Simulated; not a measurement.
YbAl$_{2}$Si$_{2}$: single-point calculation

- system: YbAl$_{2}$Si$_{2}$ (20 atoms in the cell)
- method: DFT PBEsol, scalar-relativistic, plane waves, PAW, no spin polarisation

The structure derives from a Materials Project entry. It belongs to a series of runs on one base structure; here: the perfect crystal in a cell of 20 atoms.

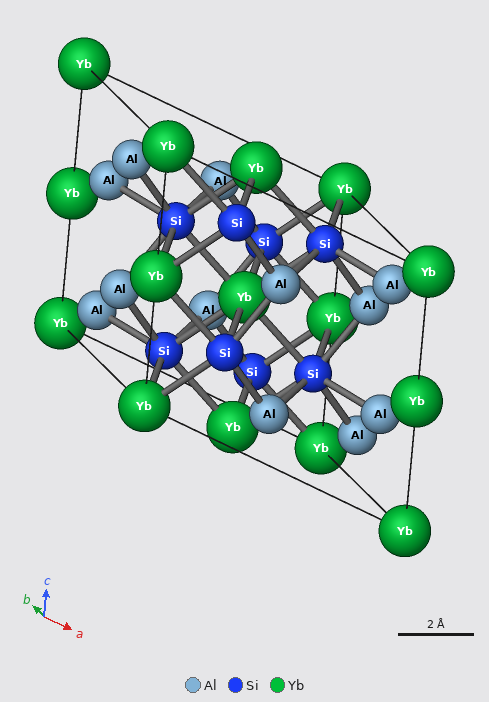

The structure (ball-and-stick view of the cell of the calculation, seen slightly off an axis). An atom can appear more than once, as a periodic image.

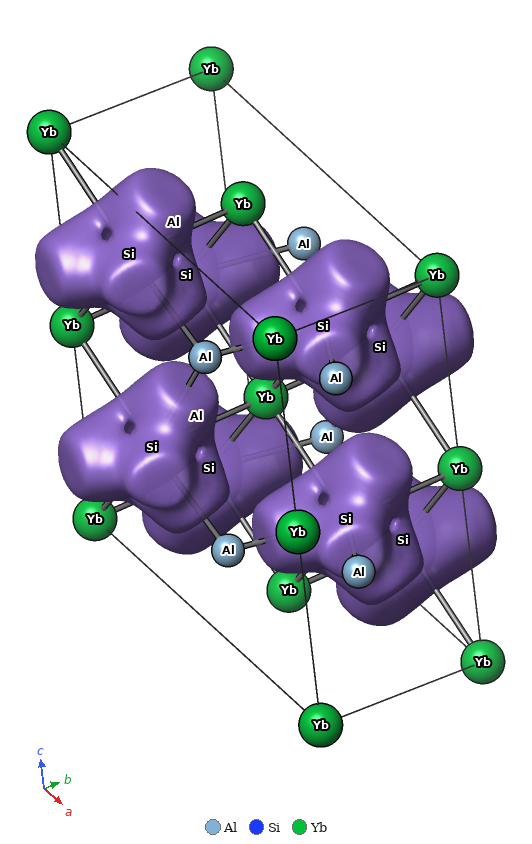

Isosurface of the electron localisation function at 0.65 (purple), seen slightly off an axis. Only the valence region is drawn (cores and ρ < 0.01 e/Å³ removed). Sticks mark near contacts. The outline is the calculation cell. Values along the shortest contacts: Al–Si (2.49 Å): the ELF peaks at about 0.85 between the atoms, which marks a covalent bond. Yb–Si (2.90 Å): the ELF peaks at about 0.75 in the valence shell of Si, 1.0 Å from its nucleus, and drops to about 0.15 between the two atoms; a polar contact without a shared pair, in a metal. The fields are those of the smooth PAW valence density.

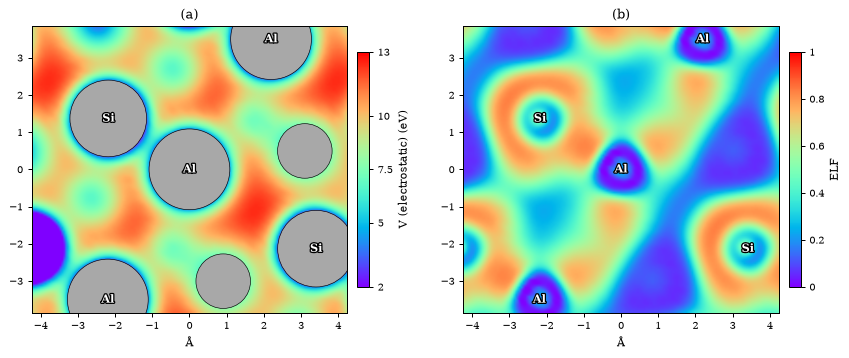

(a) electrostatic potential (local pseudopotential plus Hartree) felt by an electron; (b) electron localisation function on the (001) plane of the calculation cell. Grey discs, where drawn, cover atomic cores. Al–Si (2.58 Å): the ELF peaks at about 0.80 between the atoms, which marks a covalent bond. Outside the cores the potential energy rises away from the atoms and is highest about 1.9 Å from the nearest atoms; outside the discs it spans about 9 eV, and its zero is arbitrary.

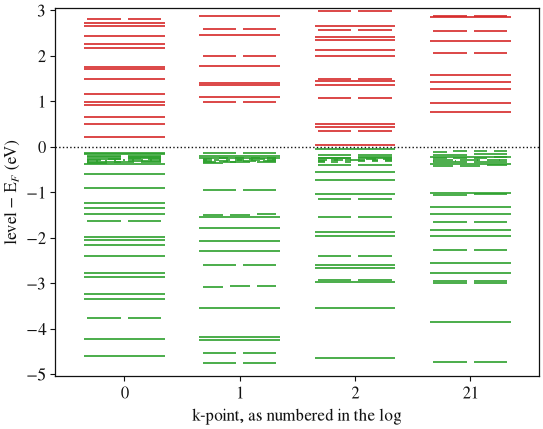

Kohn–Sham levels near the Fermi level (dotted) at the few k-points that the log prints; levels within 0.02 eV of each other stand side by side. The system is metallic on the full mesh.

The input that produced these results follows, with the program's output.

**The input**
```yaml
crystal:
  lattice:
    - [-2.0655350625, -3.577611673, -6.5907968416]
    - [-2.0655350625, -3.577611673, 6.5907968416]
    - [-4.1310701249, 7.155223346, 0.0]
  atoms:
    - { symbol: Al, position: [0.9871520817, 0.3461812517, 0.8333333333] }
    - { symbol: Al, position: [0.9871520817, 0.3461812517, 0.3333333333] }
    - { symbol: Al, position: [0.4871520817, 0.8461812517, 0.8333333333] }
    - { symbol: Al, position: [0.4871520817, 0.8461812517, 0.3333333333] }
    - { symbol: Al, position: [0.0128479183, 0.6538187483, 0.1666666667] }
    - { symbol: Al, position: [0.0128479183, 0.6538187483, 0.6666666667] }
    - { symbol: Al, position: [0.5128479183, 0.1538187483, 0.1666666667] }
    - { symbol: Al, position: [0.5128479183, 0.1538187483, 0.6666666667] }
    - { symbol: Si, position: [0.7917710766, 0.5415622568, 0.8333333333] }
    - { symbol: Si, position: [0.7917710766, 0.5415622568, 0.3333333333] }
    - { symbol: Si, position: [0.2917710766, 0.0415622568, 0.8333333333] }
    - { symbol: Si, position: [0.2917710766, 0.0415622568, 0.3333333333] }
    - { symbol: Si, position: [0.2082289234, 0.4584377432, 0.1666666667] }
    - { symbol: Si, position: [0.2082289234, 0.4584377432, 0.6666666667] }
    - { symbol: Si, position: [0.7082289234, 0.9584377432, 0.1666666667] }
    - { symbol: Si, position: [0.7082289234, 0.9584377432, 0.6666666667] }
    - { symbol: Yb, position: [0.5, 0.5, 0.0] }
    - { symbol: Yb, position: [0.5, 0.5, 0.5] }
    - { symbol: Yb, position: [0.0, 0.0, 0.0] }
    - { symbol: Yb, position: [0.0, 0.0, 0.5] }
basis:
  ecutwfc: 420
  xc_grid: 2
kpoints:
  mp_grid: { grid: [4, 4, 4], shift: [0.5, 0.5, 0.5] }
hamiltonian:
  xc: pbesol
scf:
  occupations: { method: gaussian, width: 0.05 }
output:
  forces: true
  stress: true
  eigenvalues: true
  write_density: true
  write_potential: true
  elf: true
  volumetric_format: npy
```

Run as:
```bash
dft run input.yaml --threads 8 --pin off --max-ram 14336MiB --backend cpu --events-out ev --progress --plain --runs-dir out
```

**The program's output**
```
Engine: dft, x86_64-unknown-linux-gnu
Pseudopotentials: kind: paw
Pseudopotential: Al, paw, valence charge 3, recommended cutoff 420 eV (normal), Al.paw
Pseudopotential: Si, paw, valence charge 4, recommended cutoff 420 eV (normal), Si.paw
Pseudopotential: Yb, paw, valence charge 24, recommended cutoff 420 eV (normal), Yb.paw
Functional definition: PBEsol
  exchange = pbesol_x
  correlation = pbesol_c
Crystal: 20 atoms, lattice volume = 389.631 Å³
Basis set: ecut = 420 eV, 7629 PW (Γ), exchange–correlation on 108×108×120 points (8 copies of the dense FFT grid, shifted against one another)
Bands: 96, of which v1, the nominal top of the filled ones, is band 76 counted from 1 (75 counted from 0)
Symmetry: 16 space group operations
Space group: P-3m1 (ITA 164), of the structure as read, at distance tolerance 7.3e-5 Å
k-points: 22 of 64
Non-local potential: Al, projectors of the file, l = 0: 2, l = 1: 2, l = 2: 1
Non-local potential: Si, projectors of the file, l = 0: 2, l = 1: 2, l = 2: 2
Non-local potential: Yb, projectors of the file, l = 0: 3, l = 1: 2, l = 2: 2, l = 3: 3
PAW form: soft (Blöchl's): semilocal exchange-correlation on the pseudo side does not see the compensation charge
PAW frozen core: Al, regenerated for the run's functional, and the local potential with it (the file was generated under x = pbe(κ = 0.804, μ = 0.2195149727645171), c = pbe(β = 0.06672455060314922))
PAW frozen core: Si, regenerated for the run's functional, and the local potential with it (the file was generated under x = pbe(κ = 0.804, μ = 0.2195149727645171), c = pbe(β = 0.06672455060314922))
PAW frozen core: Yb, regenerated for the run's functional, and the local potential with it (the file was generated under x = pbe(κ = 0.804, μ = 0.2195149727645171), c = pbe(β = 0.06672455060314922))
PAW one-centre angular grid: Al, 110 points (default); XC on 64 Gauss nodes
PAW one-centre angular grid: Si, 110 points (default); XC on 64 Gauss nodes
PAW one-centre angular grid: Yb, 590 points (default); XC on 64 Gauss nodes
Initial density: superposition of atomic densities (neutral atoms: chi_scale 0, normalization atom), corrected by the library's trained network
Initial wavefunctions: pseudopotential atomic-orbital guess
Functional: x = pbesol(κ = 0.804, μ = 0.12345679012345678), c = pbesol(β = 0.046)
SCF iter   1: F=—  HF=-63881.633019 eV  |F-HF|=—  |Δ(HF+E_count)|=         —  Δρ=1.13e-2  dr2=6.69e-1  ethr=1.77e-3  ⟨swp⟩=7.8  Hψ=10076  notcnv=0  defer=59
preconditioner: auto → Resta (q_TF=auto, 2.332 Å⁻¹)  ε∞=19.2  [insulator: Δε(μ)=0.090 eV  Ē_g=4.828 eV  σ=0.050 eV  W_gap=0.79  n_scr=74 (ndim 8)  ℏωp=20.6 eV  f_vac=0.000  D(μ)=2.42/eV (n_scr^D=12)  ε∞_Penn≈19.2]
SCF iter   2: F=—  HF=-63881.587621 eV  |F-HF|=—  |Δ(HF+E_count)|=   4.54e-2  Δρ=3.19e-3  dr2=7.56e-2  ethr=4.40e-4  ⟨swp⟩=2.2  Hψ=3987  notcnv=0  defer=184
SCF iter   3: F=—  HF=-63881.575152 eV  |F-HF|=—  |Δ(HF+E_count)|=   1.25e-2  Δρ=8.13e-4  dr2=5.55e-3  ethr=4.97e-5  ⟨swp⟩=2.1  Hψ=3004  notcnv=0  defer=240
SCF iter   4: F=—  HF=-63881.574637 eV  |F-HF|=—  |Δ(HF+E_count)|=   5.16e-4  Δρ=3.69e-4  dr2=5.83e-4  ethr=3.65e-6  ⟨swp⟩=2.5  Hψ=3396  notcnv=0  defer=240
SCF iter   5: F=—  HF=-63881.574593 eV  |F-HF|=—  |Δ(HF+E_count)|=   4.41e-5  Δρ=1.00e-4  dr2=3.97e-5  ethr=3.84e-7  ⟨swp⟩=2.5  Hψ=3377  notcnv=0  defer=240
SCF iter   6: F=—  HF=-63881.574644 eV  |F-HF|=—  |Δ(HF+E_count)|=   5.17e-5  Δρ=3.89e-5  dr2=9.12e-6  ethr=2.61e-8  ⟨swp⟩=2.0  Hψ=3500  notcnv=0  defer=240
SCF iter   7: F=—  HF=-63881.574645 eV  |F-HF|=—  |Δ(HF+E_count)|=   8.10e-7  Δρ=1.97e-5  dr2=2.90e-6  ethr=6.00e-9  ⟨swp⟩=2.0  Hψ=3407  notcnv=0  defer=240
SCF iter   8: F=—  HF=-63881.574645 eV  |F-HF|=—  |Δ(HF+E_count)|=   2.66e-7  Δρ=4.83e-6  dr2=1.15e-7  ethr=1.91e-9  ⟨swp⟩=2.0  Hψ=3497  notcnv=0  defer=240
SCF iter   9: F=-63881.574645 eV  HF=-63881.574645 eV  |F-HF|=1.07e-8  |Δ(HF+E_count)|=   4.57e-8  Δρ=2.00e-6  dr2=1.25e-8  ethr=6.58e-11  ⟨swp⟩=19.8  Hψ=22307  notcnv=0
SCF 1 converged in 9 iterations: F = -63881.574645 eV  dr2 = 1.25e-8
  greatest PAW one-centre occupation: 0.997 electrons in one spin orbital (limit 2), on the Yb atom at site 19 (counted from 0), in its partial waves of l = 0
SCF converged after 9 iterations
Free energy (F): -63881.574645 eV
Harris-Foulkes:  -63881.574645 eV  (|F-HF|=1.07e-8)
Internal energy: -63881.568338 eV  (E = F + TS)
E sigma→0 (E₀):  -63881.571492 eV
Entropy (-TS):   -0.006307 eV (-0.315 meV/atom)
Fermi energy:    9.155013 eV
--- Per-component energies (eV) ---
  E_band       = 114.247799
  E_kinetic    = 1954.940095
  E_local      = -31252.831529  (includes V_loc(G=0)·N_el)
  E_nonlocal   = 2469.388363
  E_hartree    = 13967.561262
  E_xc         = -1415.619501
  E_vxc        = -1438.381331  (∫ρ·V_xc dr)
  E_paw        = -36553.863228  (= ΣΔE_a)
  E_vpaw       = 446.000855  (= ΣTr[D̂ρ^β])
  E_aug_tail   = 0.000041  (compensation charges beyond the density's cutoff)
  E_ewald      = -13056.066214
  E_core_change = 4.922374  (= ΣΔE_core)
  E_smearing   = -0.006307  (= −TS)
  E_closure    = 0.000000  (closes the sum)
  Σ components = -63881.574645   (vs F -63881.574645, Δ=0.00e0)
--- Forces (eV/Å), atoms counted from 1 ---
  atom   1  Al     0.01774589    -0.01024559     0.00370232
  atom   2  Al     0.01774589    -0.01024559     0.00370232
  atom   3  Al     0.01774589    -0.01024559     0.00370232
  atom   4  Al     0.01774589    -0.01024559     0.00370232
  atom   5  Al    -0.01774589     0.01024559    -0.00370232
  atom   6  Al    -0.01774589     0.01024559    -0.00370232
  atom   7  Al    -0.01774589     0.01024559    -0.00370232
  atom   8  Al    -0.01774589     0.01024559    -0.00370232
  atom   9  Si     0.01194156    -0.00689447    -0.00178038
  atom  10  Si     0.01194156    -0.00689447    -0.00178038
  atom  11  Si     0.01194156    -0.00689447    -0.00178038
  atom  12  Si     0.01194156    -0.00689447    -0.00178038
  atom  13  Si    -0.01194156     0.00689447     0.00178038
  atom  14  Si    -0.01194156     0.00689447     0.00178038
  atom  15  Si    -0.01194156     0.00689447     0.00178038
  atom  16  Si    -0.01194156     0.00689447     0.00178038
  atom  17  Yb     0.00000000    -0.00000000     0.00000000
  atom  18  Yb     0.00000000    -0.00000000     0.00000000
  atom  19  Yb    -0.00000000     0.00000000     0.00000000
  atom  20  Yb     0.00000000     0.00000000    -0.00000000
  max |Σ_I F_I| component: 1.04e-17 eV/Å
--- Stress (GPa, compression-positive) ---
       -0.056983       0.063380       0.035297
        0.063380       0.016202      -0.020379
        0.035297      -0.020379       0.061225
  P = ⅓ Tr σ = 0.0068 GPa (0.068 kbar)
--- Band table (eV; the first three rows and the last of 22) ---
  k-point 0: bands = ["-42.0193", "-42.0180", "-42.0177", "-42.0173", "-14.4199", "-14.4119", "-14.4088", "-14.4086", "-14.4017", "-14.3994", "-14.3963", "-14.3580", "-14.3399", "-14.3377", "-14.3331", "-14.3162", "-1.3882", "-0.2101", "-0.1463", "0.5424", "0.9569", "1.0562", "1.3635", "1.4367", "3.3140", "3.5573", "3.6965", "3.7410", "3.8741", "4.5543", "4.9193", "5.3945", "5.3966", "5.8002", "5.9297", "6.2863", "6.3715", "6.7524", "6.9992", "7.1101", "7.1800", "7.5139", "7.5228", "7.6782", "7.8002", "7.9229", "8.2392", "8.5478", "8.7701", "8.8049", "8.8190", "8.8229", "8.8267", "8.8441", "8.8478", "8.8500", "8.8525", "8.8544", "8.8581", "8.8597", "8.8664", "8.8665", "8.8676", "8.8692", "8.8780", "8.8813", "8.8836", "8.8948", "8.9122", "8.9232", "8.9243", "8.9479", "8.9549", "8.9858", "9.0118", "9.3723", "9.6542", "9.8101", "10.0673", "10.1329", "10.3103", "10.6493", "10.8655", "10.9016", "11.3248", "11.4034", "11.5835", "11.8007", "11.8661", "11.9543", "11.9676", "12.2286", "12.2536", "12.4991", "12.5274", "12.5841"]
  k-point 1: bands = ["-42.0185", "-42.0185", "-42.0181", "-42.0171", "-14.4123", "-14.4123", "-14.4089", "-14.4008", "-14.3939", "-14.3841", "-14.3813", "-14.3725", "-14.3725", "-14.3385", "-14.3275", "-14.3275", "-0.8942", "-0.8942", "-0.3188", "0.8286", "0.8920", "1.1931", "1.2861", "1.2861", "3.5026", "3.7342", "4.0901", "4.4087", "4.4087", "4.6278", "4.6278", "4.9101", "4.9729", "5.6158", "6.0725", "6.0894", "6.0894", "6.5480", "6.5480", "6.8583", "7.0848", "7.3610", "7.6112", "7.6585", "7.6585", "7.6681", "8.2024", "8.2024", "8.8034", "8.8106", "8.8194", "8.8285", "8.8285", "8.8321", "8.8478", "8.8495", "8.8495", "8.8544", "8.8675", "8.8675", "8.8705", "8.8738", "8.8738", "8.8745", "8.8816", "8.8872", "8.8872", "8.8913", "8.9046", "8.9063", "8.9073", "8.9073", "8.9157", "8.9506", "9.0082", "9.0082", "10.1353", "10.1353", "10.2482", "10.5040", "10.5498", "10.9273", "11.1518", "11.1518", "11.6061", "11.7386", "11.7386", "12.0349", "12.2203", "12.2264", "12.2264", "12.5759", "12.5759", "12.5983", "12.6056", "12.6662"]
  k-point 2: bands = ["-42.0196", "-42.0176", "-42.0176", "-42.0173", "-14.4230", "-14.4203", "-14.4146", "-14.4146", "-14.4021", "-14.4021", "-14.4005", "-14.3451", "-14.3368", "-14.3368", "-14.3208", "-14.3139", "-1.5589", "0.0989", "0.0989", "0.4765", "0.9669", "1.1867", "1.2488", "1.2488", "3.2448", "3.3004", "3.3004", "3.6787", "3.9955", "3.9955", "4.5213", "5.6046", "6.1773", "6.2306", "6.2306", "6.4943", "6.5660", "6.7594", "6.7594", "7.1998", "7.2864", "7.6145", "7.6145", "8.0163", "8.0163", "8.1122", "8.4217", "8.6014", "8.7639", "8.7639", "8.8244", "8.8250", "8.8293", "8.8440", "8.8440", "8.8443", "8.8450", "8.8557", "8.8587", "8.8587", "8.8587", "8.8633", "8.8695", "8.8719", "8.8719", "8.8797", "8.8797", "8.8982", "8.8982", "8.9182", "8.9253", "8.9811", "8.9811", "9.1120", "9.1926", "9.4990", "9.4990", "9.5806", "9.6636", "10.2200", "10.2200", "10.5080", "10.5958", "10.6514", "10.6514", "11.1607", "11.2869", "11.4962", "11.5710", "11.7270", "11.7270", "11.8078", "12.1423", "12.1423", "12.2093", "12.2575"]
  k-point 21: bands = ["-42.0198", "-42.0175", "-42.0174", "-42.0174", "-14.4252", "-14.4216", "-14.4216", "-14.4214", "-14.4026", "-14.4012", "-14.4012", "-14.3390", "-14.3390", "-14.3334", "-14.3152", "-14.3089", "-1.2877", "-0.0380", "0.1699", "0.3126", "0.3126", "1.2751", "1.2751", "1.4204", "3.0328", "3.1087", "3.1087", "3.8779", "4.4228", "4.4228", "5.3025", "6.1505", "6.1505", "6.2089", "6.2089", "6.3706", "6.5987", "6.8916", "6.8916", "7.2003", "7.3183", "7.4923", "7.4923", "7.6790", "7.8384", "8.1007", "8.1126", "8.1498", "8.7372", "8.7372", "8.7549", "8.7682", "8.8241", "8.8241", "8.8451", "8.8451", "8.8466", "8.8468", "8.8496", "8.8514", "8.8551", "8.8551", "8.8622", "8.8649", "8.8649", "8.8680", "8.8726", "8.8726", "8.9093", "8.9176", "8.9176", "8.9217", "8.9305", "8.9747", "8.9890", "9.0478", "9.0577", "9.0578", "9.0578", "9.9302", "10.1178", "10.4186", "10.5873", "10.7388", "11.2270", "11.2270", "11.4860", "11.7004", "11.7004", "12.0027", "12.0243", "12.0321", "12.5634", "12.5634", "12.7993", "13.2721"]
```

**Key numbers**

- outcome: converged
- space group (tolerance 0.01 Å): P-3m1 (164)
- electrons treated: 152
- free energy: −63881.5746 eV
- Fermi energy: 9.155 eV
- gap on the k-point mesh: none (metallic)
- pressure: 0.01 GPa
- largest force (length of the vector): 0.021 eV/Å
- hardware: 8 threads of Intel Xeon (Granite Rapids), 32 GiB of memory available, shared host
- wall time: 7 s (CPU time 51 s)
- peak memory: 2.3 GiB
